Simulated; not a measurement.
# H₂O (singlet): inputs that go wrong at angle H2–O1–H3 = 180.0°

2 inputs are run for H₂O (singlet) as typed; the log has to tell whether the result can be used and what must change.

Program: an electronic-structure code, Gaussian basis. Level of theory: the settings change from run to run. These are calculated values, not measurements.

### 1 The geometry

The geometry derives from a PBE0/def2-TZVP stationary point (not a proven minimum). One angle is set to the value named; bond lengths are kept.

3 atoms, charge 0, spin multiplicity 1.

Atoms are counted from 1 here; the program's logs count them from 0.

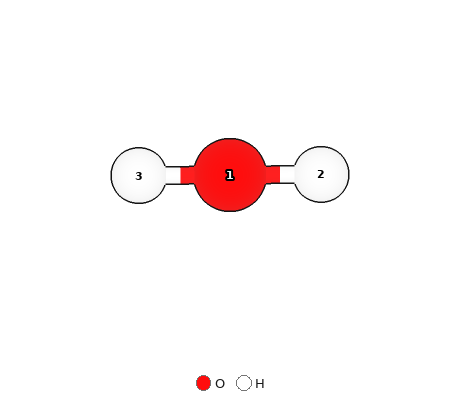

The structure; oxygen red, hydrogen white; atoms are numbered from 1 in the order of the file.

### 2 Attempt 1

Contents of in.yaml:

```yaml
crystal:
  periodic: [false, false, false]
  atoms:
    - {symbol: O, position_ang: [0.000000, 0.000000, 0.000000]}
    - {symbol: H, position_ang: [0.000000, 0.000000, -0.959529]}
    - {symbol: H, position_ang: [0.000000, 0.000000, 0.959529]}
basis:
  gaussian: {orbitals: 6-31G}
magnetization: {spin_polarized: false}
hamiltonian: {pseudopotentials: {relativity: scalar}}
correlation: {method: fic_mrcisd_q, electrons: outside_noble_gas}
```

Run with:

```sh
> dft run in.yaml --threads 1 --pin off --events-out ev --progress --plain --max-ram 2393MiB
```

Output:

```text
Error: this correlation method needs an active space: name one as the reference
```

Wall time 0.49 s (1 thread of Arm Neoverse V2, shared host).

Diagnosis: The run was refused. This method needs an active space and has none. To mend it, add an active_space block.

### 3 Attempt 2

Contents of in.yaml:

```yaml
crystal:
  periodic: [false, false, false]
  atoms:
    - {symbol: O, position_ang: [0.000000, 0.000000, 0.000000]}
    - {symbol: H, position_ang: [0.000000, 0.000000, -0.959529]}
    - {symbol: H, position_ang: [0.000000, 0.000000, 0.959529]}
basis:
  gaussian: {orbitals: def2-TZVP}
correlation: {method: fic_mrcisd_q, electrons: valence, active_space: {window: {electrons: 40, orbitals: 30}}}
```

Same command.

Output:

```text
Functional definition: HF
  name "HF"
  cite "Fock, Z. Phys. 61, 126 (1930) doi:10.1007/BF01340294"
  parent pbe
  exchange = exact_x
  correlation = 0
304 factors; integrals over basis functions are off by at most 1.5e-3 eV
mean field evaluation 1: about -2066.4434 eV, gradient 3.4e1 eV
mean field evaluation 2: about -2066.4433 eV, gradient 3.4e1 eV
mean field evaluation 4: about -2068.2066 eV, gradient 9.1e-1 eV
mean field evaluation 8: about -2068.2085 eV, gradient 4.2e-5 eV
mean field -2068.20851199 eV, -76.0052609337 hartree, gradient 1.0e-6 eV, S^2 0.000000; 0 other end points of the search recorded, 0 dependent functions left out
reference -2068.20851199 eV, -76.0052609337 hartree; 5, 5 occupied and 38, 38 virtual orbitals, 304 factors
Error: 40 electrons in 30 orbitals form no window around the highest filled level of the reference
```

Wall time 0.12 s (1 thread of Arm Neoverse V2, shared host).

**Diagnosis.** The run stopped with an error. The active window can't be built from these electrons and orbitals. To mend it, choose counts that fit the spin, the electrons and the basis.

### 4 How the runs ended

```
attempt                      level                ended                                                               cause    time
      1       'fic_mrcisd_q'/6-31G              refused                      this method needs an active space and has none  0.49 s
      2  MRCISD+Q(40,30)/def2-TZVP  stopped by an error  the active window can't be built from these electrons and orbitals  0.12 s
```

1 refused, 1 stopped by an error.
